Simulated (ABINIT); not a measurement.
# Match the bands to the compounds

MgO and MgS in one structure type (Fm3̄m), both computed with LDA in ABINIT. They differ in one element alone, O and S, which stand in one column of the periodic table. Each panel has its zero at its own valence-band top.

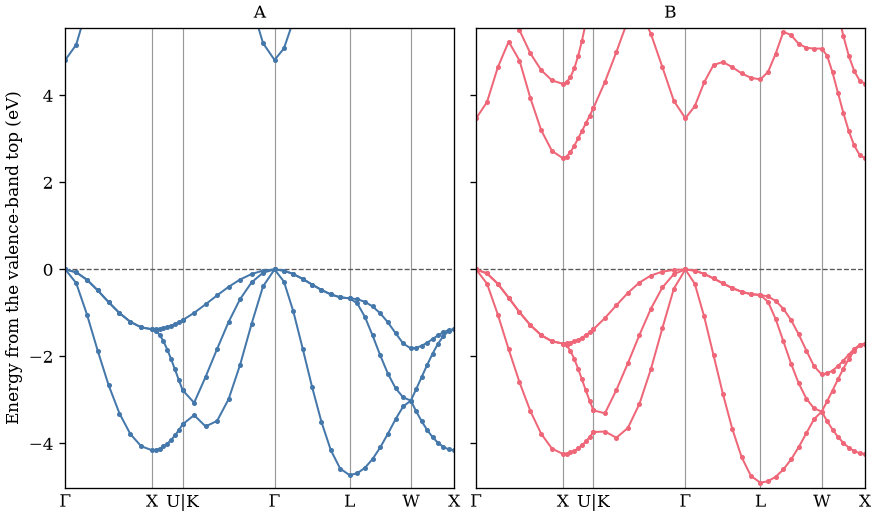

**Which panel shows which compound? The gap falls down the column in these runs.**

A is MgO and B is MgS.

| compound | a (Å) | gap on the path (eV) | kind | valence top | conduction bottom |
| --- | --- | --- | --- | --- | --- |
| MgO | 4.19 | 4.82 | direct | Γ | Γ |
| MgS | 5.20 | 2.56 | indirect | Γ | X |

MgO is direct and MgS is indirect.

Measured cost of this study's runs, whether or not they are used above (ABINIT, LDA, 2 atoms, cutoff 38 Ha), on shared hosts:

| run | formula | k-mesh | hardware | wall time |
| --- | --- | --- | --- | --- |
| SCF | MgO | 8×8×8 | 8 MPI ranks of Arm Neoverse V2 | 2.9 s |
| bands | MgO | – | 8 MPI ranks of Arm Neoverse V2 | 2.6 s |
| SCF | MgS | 6×6×6 | 4 MPI ranks of Arm Neoverse V2 | 5.5 s |
| bands | MgS | – | 4 MPI ranks of Arm Neoverse V2 | 7.8 s |

Each time is that of one step. Some steps read the files of earlier runs, which need not all be listed here.
